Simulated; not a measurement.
# ZnO (P6_3mc): V_O, q = +1, part 2 of 2

How does the lattice of ZnO (P6_3mc) respond to V_O at charge +1, and which states lie at the filling edge? The model is a cell of 72 host atoms with 1 O taken out.

Plane-wave PAW DFT, r2SCAN; relaxation and single points of a defect supercell at fixed charge in a uniform background.

So far: The starting structure; Relaxing the atoms, r2SCAN.

## (2) Relaxing the atoms, r2SCAN (continued)

Level of this step: plane-wave PAW DFT, r2SCAN; relaxation of all atoms of a defect supercell at fixed charge in a uniform background; PAW set soft_1.

Step by step:

```
step  energy less that of the first step (eV)  largest force component (eV/Å)
   1                                   0.0000                          1.6544
   2                                  -0.8492                          1.0370
   3                                  -1.4392                          0.0265
   4                                  -1.4393                          0.0264
   5                                  -1.4385                          0.0244
   6                                  -1.4407                          0.0112
```

Relaxation step 5 was tried and not accepted.

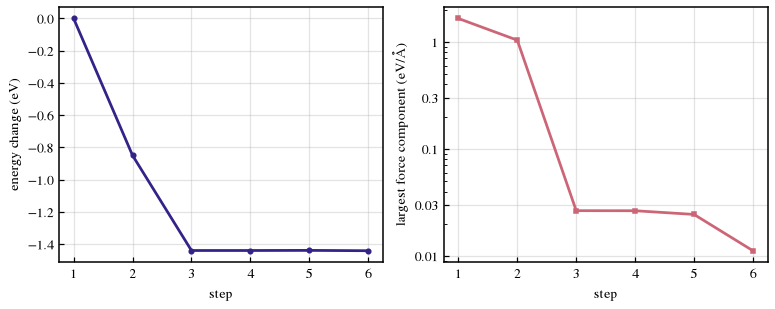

Energy and largest force along the relaxation.

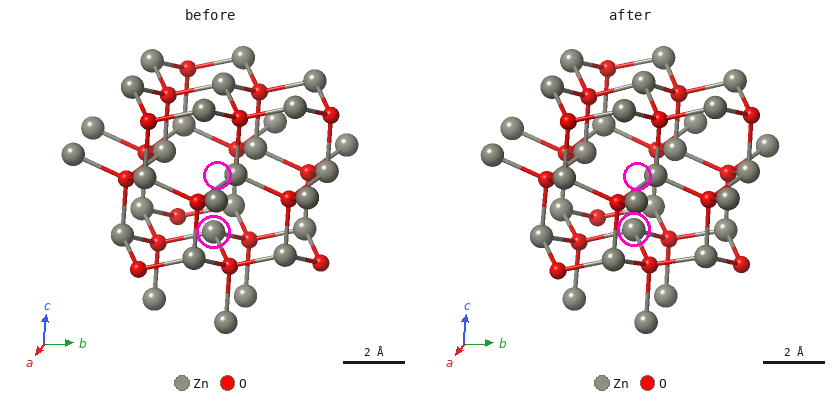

Before and after: the atoms that start within 5 Å of the centre. Zn33, which moves most, is ringed if it is among them. A ring with no atom in it marks the empty centre.

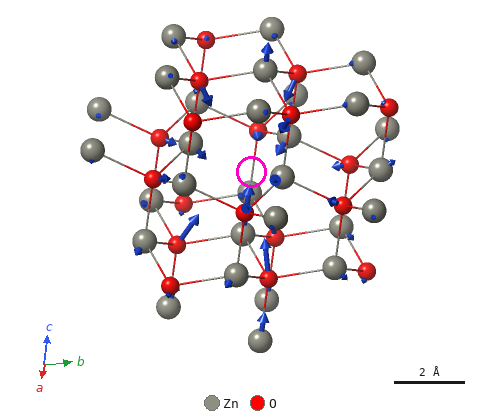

Displacements in the relaxation from the typed sites near the centre, exaggerated, the mean shift taken out; the longest in the cell stands for 0.11 Å. A ring marks the centre wherever it is empty.

The atoms that moved most (Å, from the sites as typed, ahead of the random displacement, the mean shift of all atoms taken out):

```
atom      dx      dy      dz  length
Zn33   0.002   0.000   0.107   0.107
 O28   0.002   0.035   0.072   0.080
 O59  -0.027  -0.019   0.072   0.079
 O35   0.032  -0.017   0.068   0.077
 O39   0.027  -0.016  -0.047   0.056
 O63  -0.024  -0.015  -0.048   0.056
 O32   0.001   0.028  -0.046   0.054
Zn36   0.003  -0.001   0.051   0.051
```

The largest force component ends at 0.0112 eV/Å, within the tolerance of 0.02 eV/Å. The energy fell by 1.44 eV, counted from the randomly displaced start.

The atoms nearest to the centre after the run:

```
atom  distance (Å)
Zn33         1.839
Zn61         1.897
Zn37         1.906
Zn30         1.910
 O28         3.077
 O59         3.077
 O35         3.082
 O63         3.103
 O32         3.105
 O39         3.106
 O58         3.149
 O27         3.152
 O66         3.154
 O11         3.157
  O3         3.157
 O42         3.159
```

## (3) Single point on the relaxed structure

Defect states can disperse in a cell of this size, so the energy is taken again at a 2×2×2 shifted mesh, on the relaxed structure. This run also reports how far each state near the gap is spread, and the spin density at the nuclei.

The sampling is now a 2×2×2 shifted mesh.

Contents of qp1_M1.point/input.yaml:

```yaml
crystal:
  checkpoint: "../qp1_M1.relax.run"
  host: checkpoint
total_charge: 1
basis:
  ecutwfc: 500
  xc_grid: 2
hamiltonian:
  xc: r2scan
  pseudopotentials: { kind: paw, paw: { folder: soft_1 } }
kpoints:
  mp_grid: { grid: [2, 2, 2], shift: [0.5, 0.5, 0.5] }
magnetization:
  spin_polarized: true
  initial_magnetization: 1
  spin_locking: { lock_magnetization: hard }
scf:
  occupations: { method: fermi_dirac, width: 0.01 }
  max_iter: 60
output:
  forces: true
  eigenvalues: true
  charged_corrections:
    epsilon: [5.3, 5.3, 5.34]
    static_epsilon: [10.07, 10.07, 10.93]
    defect_position: [0.555556, 0.444444, 0.439946]
  eigenstates: { localisation: true }
  populations: true
  efg: {}
checkpoint:
  read: "../qp1_M1.relax.run"
  write: "../qp1_M1.point.run"
  compress: false
  write_wavefunctions: false
  write_every: 100000
```

Command:

```
$ dft run input.yaml --threads 4 --pin off --max-ram 15073MiB --backend cpu --events-out ev --progress --plain --runs-dir out
```

Numbers of over 12 decimals in the logs are rounded to 6 here.

What it wrote:

```text
[...]
crystal.checkpoint: the structure is that of <dir>, a `relax` run, at its step 6: its result, under r2scan at a charge of 1 e; 71 atoms read, 0 with a starting moment; crystal.structure_sha256 for this input is
[...]
Crystal: 71 atoms, lattice volume = 812.558 Å³
Basis set: ecut = 500 eV, 20719 PW (Γ), exchange–correlation on 144×144×150 points (8 copies of the dense FFT grid, shifted against one another)
Bands: 392, of which v1, the nominal top of the filled ones, is band 321 counted from 1 (320 counted from 0)
Symmetry: 1 space group operations
[...]
k-points: 4 of 8 (time reversal used)
[...]
Stability of the state it starts from, as read at its close in the collinear treatment: not read, because the mixer in use, unlike msr1, does not test its closes by its own steps (another_mixer); its run was given moments
Starting moments: Σ|m| = 1 μB on 71 of 71 sites; this step starts from the density that it was given
[...]
SCF iter  10: F=-139654.811372 eV  HF=-139654.811372 eV  |F-HF|=6.23e-9  |Δ(HF+E_count)|=   5.67e-8  Δρ=1.17e-6 (↑1.16e-6 ↓1.17e-6)  dr2=3.05e-8  dr2_τ=3.79e-10  dr2_m=2.84e-10  M=1.000 μB ∫|m|=1.103 μB  ethr=1.56e-11  ⟨swp⟩=3.0  Hψ=8139  notcnv=0
SCF 1 converged in 10 iterations: F = -139654.811372 eV  dr2 = 3.05e-8
[...]
this state was not tested for a lower state beside it, because the mixer in use, unlike msr1, does not test its closes by its own steps (another_mixer; see scf.mixing.algorithm and scf.lower_state_search)
SCF converged after 10 iterations
Magnetization: 1.0000 μB (321.0000 up, 320.0000 down)
Absolute magnetization: 1.1171 μB (∫|ρ↑−ρ↓|, with the PAW one-centre terms)
[...]
Per-site moments (μB) at R_I (Å): [(0.000807939, 0.797006), (0.000554305, 0.799236), (0.025877, 0.793043), [... 68 left out ...]
Free energy (F): -139654.811372 eV
[...]
Internal energy: -139654.811372 eV  (E = F + TS)
E sigma→0 (E₀):  -139654.811372 eV
Fermi energy:    7.989435 (↑ 8.776100, ↓ 7.843307) eV
[...]
--- Forces (eV/Å), atoms counted from 1 ---
  atom   1  Zn    -0.01504930    -0.00035435     0.01220764
  atom   2  Zn     0.00854795    -0.00489308     0.01128162
  [... 25 atoms left out ...]
  atom  28  O      0.00442728     0.00658279    -0.00892450
  [... 1 atom left out ...]
  atom  30  Zn    -0.01341502    -0.00047500    -0.00334868
  [... 1 atom left out ...]
  atom  32  O      0.01346220    -0.00147022    -0.00699321
  atom  33  Zn     0.00078955    -0.00212587    -0.00706142
  [... 1 atom left out ...]
  atom  35  O      0.00344714    -0.00608316     0.00292969
  [... 1 atom left out ...]
  atom  37  Zn    -0.01184246     0.00072307     0.00170620
  [... 1 atom left out ...]
  atom  39  O      0.01007235    -0.00107088    -0.01735686
  [... 19 atoms left out ...]
  atom  59  O     -0.00417295    -0.00646175    -0.01541429
  [... 1 atom left out ...]
  atom  61  Zn     0.01737039     0.01725605    -0.00504254
  [... 1 atom left out ...]
  atom  63  O      0.00262809    -0.01127687    -0.01327594
  [... 8 atoms left out ...]
  max |Σ_I F_I| component: 7.91e-3 eV/Å
--- PAW observables at the nuclei: V_zz in 10²¹ V/m², potentials from the cell's mean, atoms counted from 1 ---
  [... 54 lines on atoms farther from the defect left out ...]
  atom  28  O  V_zz =    +2.336497   η = 0.2804   by run symmetry: allowed
            electrostatic potential = -624.337356 V   contact ρ = 2155.338347 e/Å³   contact ρ_s (e/Å³): all electrons +0.107857, valence +0.166721
  [... 2 lines on atoms farther from the defect left out ...]
  atom  30  Zn V_zz =   +10.741389   η = 0.0321   by run symmetry: allowed
[...]
atom  32  O  V_zz =    +1.888943   η = 0.1424   by run symmetry: allowed
[...]
atom  33  Zn V_zz =   +10.416061   η = 0.0019   by run symmetry: allowed
[...]
atom  35  O  V_zz =    +2.376039   η = 0.2876   by run symmetry: allowed
[...]
atom  37  Zn V_zz =   +10.517456   η = 0.0290   by run symmetry: allowed
[...]
atom  39  O  V_zz =    +1.911591   η = 0.1207   by run symmetry: allowed
[...]
atom  59  O  V_zz =    +2.344158   η = 0.2783   by run symmetry: allowed
[...]
atom  61  Zn V_zz =   +10.437396   η = 0.0290   by run symmetry: allowed
[...]
atom  63  O  V_zz =    +1.915763   η = 0.1143   by run symmetry: allowed
[...]
F Makov-Payne    = n/a  (the rows are of the electrons' constant alone; dft place-levels tells what screens the charge)
[...]
--- Band table (eV; the first three rows and the last of 8) ---
[...]
[... further k-points left out ...]
--- Löwdin populations: 71 sites ---
  site symbol       q [e]    m [muB]
     0     Zn     10.5034    -0.0002
     1     Zn     10.5048     0.0003
  [... 25 atoms left out ...]
    27      O      7.3109     0.0363
  [... 1 atom left out ...]
    29     Zn     10.6600     0.0844
  [... 1 atom left out ...]
    31      O      7.3117     0.0299
    32     Zn     10.6741     0.0937
  [... 1 atom left out ...]
    34      O      7.3111     0.0364
  [... 1 atom left out ...]
    36     Zn     10.6628     0.0870
  [... 1 atom left out ...]
    38      O      7.3117     0.0303
  [... 19 atoms left out ...]
    58      O      7.3108     0.0367
  [... 1 atom left out ...]
    60     Zn     10.6635     0.0873
  [... 1 atom left out ...]
    62      O      7.3117     0.0302
  [... 8 atoms left out ...]
  spilling = 0.009534 (of n_electrons = 641.000000)
```

Wall time 8.3 min (4 threads of Arm Neoverse V2, shared host); peak memory 7.8 GiB.

Reading the cycles: dr2 is the Hartree energy of the density residual (eV), the measure of convergence; HF is the Harris–Foulkes estimate of the energy, which meets the free energy F at convergence.

Under r2SCAN at a 2×2×2 shifted mesh the largest force component on this structure is 0.02 eV/Å.

From eigenstates.tsv, first k-point; energies on the run's zero. The participation number counts the atoms that a state is spread over, of 71; bands count from 0.

```
spin  band  energy (eV)  occupation  participation  largest share on  share
down   314        7.005        1.00           47.8               O71   0.05
down   315        7.056        1.00           54.1               O46   0.03
down   316        7.076        1.00           53.9               O15   0.03
down   317        7.098        1.00           50.5               O62   0.04
down   318        7.217        1.00           55.4               O54   0.03
down   319        7.316        1.00           51.9               O23   0.04
down   320        8.420        0.00           13.6              Zn33   0.13
down   321       10.278        0.00           64.7              Zn61   0.04
down   322       10.923        0.00           51.0              Zn37   0.06
down   323       10.992        0.00           47.5              Zn30   0.06
down   324       11.623        0.00           54.6              Zn18   0.04
  up   315        7.042        1.00           53.3               O23   0.03
  up   316        7.064        1.00           53.0               O15   0.03
  up   317        7.086        1.00           49.8               O62   0.05
  up   318        7.204        1.00           54.7               O54   0.03
  up   319        7.305        1.00           50.8               O23   0.04
  up   320        7.733        1.00           16.1              Zn33   0.12
  up   321       10.216        0.00           63.4              Zn61   0.04
  up   322       10.855        0.00           44.3              Zn37   0.07
  up   323       10.912        0.00           42.4              Zn30   0.07
  up   324       11.578        0.00           52.2              Zn61   0.04
  up   325       11.706        0.00           32.9              Zn33   0.09
```

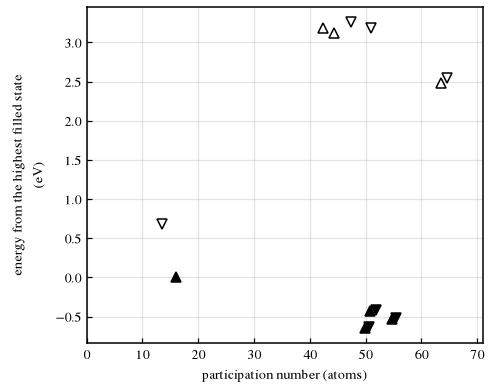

States next to the filling edge at the first k-point: energy against spread. Filled marks are occupied, open marks empty; triangles up and down are the spins.

Under r2SCAN at the first k-point of a 2×2×2 shifted mesh, the highest filled state is spin up, spread over 16 of 71 atoms, and the lowest empty one, 0.69 eV above it, is spin down, spread over 14 of 71 atoms.

Löwdin populations of the atoms near the centre, and their excess over far atoms of the same element, which can also hold differences between inequivalent host sites (the log counts sites from 0):

```
atom  distance from the centre (Å)  electrons  excess
Zn33                          1.84     10.674   0.169
Zn61                          1.90     10.664   0.158
Zn37                          1.91     10.663   0.158
Zn30                          1.91     10.660   0.155
 O28                          3.08      7.311  -0.007
 O59                          3.08      7.311  -0.007
 O35                          3.08      7.311  -0.007
 O63                          3.10      7.312  -0.006
```

The atoms' spheres hold 0.52 of the 1 μB, none over 0.04 μB.

Contact couplings A = (2/3) μ0 ge μB gN μN ρs / (2S h), for each element's most abundant magnetic isotope:

```
atom  isotope  distance from the centre (Å)  contact spin density (e/Å³)  A (MHz)
Zn37     67Zn                          1.91                         1.41     58.4
Zn61     67Zn                          1.90                         1.41     58.4
Zn33     67Zn                          1.84                         1.39     57.6
Zn30     67Zn                          1.91                         1.30     53.9
 O59      17O                          3.08                        0.110     -9.8
 O35      17O                          3.08                        0.110     -9.8
 O28      17O                          3.08                        0.108     -9.7
 O39      17O                          3.11                       0.0874     -7.9
 O63      17O                          3.10                       0.0866     -7.8
 O32      17O                          3.11                       0.0854     -7.7
```

From the caveats of place-levels on the r2SCAN run of this state at a 2×2×2 shifted mesh, each cut to its opening words:

- charge +1 (1 μB): its alignment with the host at atomic sites is doubtful: the mean over the far sites moves by -0.0508 eV from their farther parts to their nearer, more than [...]
- charge +1 (1 μB): its displacements don't fall off away from the defect: farther atoms stand 0.017 Å off the host's places
- charge +1 (1 μB): flagged: stability check not made

## (4) Summary of results

```json
{
  "charge": "+1",
  "total moment": "1.00 μB, locked in the input",
  "energy gained in the first finished relaxation of this state as set up": "1.44 eV, from the randomly displaced start",
  "largest displacement from the ideal sites": "0.11 Å",
  "atoms nearest to the centre": "Zn 1.84, Zn 1.90, Zn 1.91, Zn 1.91, O 3.08, O 3.08, O 3.08, O 3.10, O 3.11, O 3.11 Å",
  "highest filled state at the first k-point": "spin up, spread over 16 of 71 atoms",
  "lowest empty state at the first k-point": "0.69 eV above it, spin down, spread over 14 of 71 atoms",
  "largest contact hyperfine coupling": "58 MHz (67Zn, Zn37)"
}
```

What this shows: At charge +1 the cell relaxes by 1.44 eV from its start (a figure that depends in part on that start) in its first finished relaxation; after the last one (r2SCAN) atoms stand up to 0.11 Å from the ideal sites; at the first k-point the highest filled state is spread over 16 of 71 atoms and the lowest empty one lies 0.69 eV above it. place-levels (r2SCAN) holds charge +1 at 1 μB, and puts (+2/+1) at 0.39 eV (no change of the lowest state) and (+1/0) at 0.00 eV (no change of the lowest state) above the valence top, with a gap of 1.30 eV. The energy fell by 1.441 eV from the randomly displaced start; against the sites as typed, Zn33 ends farthest off, by 0.11 Å, once the mean shift is taken out. Against a neutral run at the same places, place-levels reads the difference in charge as narrow (1.12 Å where it is widest against the cell, wide from 1.43 Å); the carrier so read can be that of either run. Limits: r2SCAN makes the gap too small and tends to spread out bound carriers.

[Logs are printed without paths, hosts, clocks, repeated set-up lines and the standing remarks that a program may print on its own settings, such as how far it seeks lower states.]

[Hosts, paths, dates, database ids (printed as entryN), source tags and the programs' standing remarks are cut or masked in the printed files.]

[A defect's name tells the site on which it was built; relaxed atoms can leave that site.]

[For some hosts the program warned that the k-mesh of the response run may be too coarse for force constants and the static dielectric constant; such warnings are not shown here.]
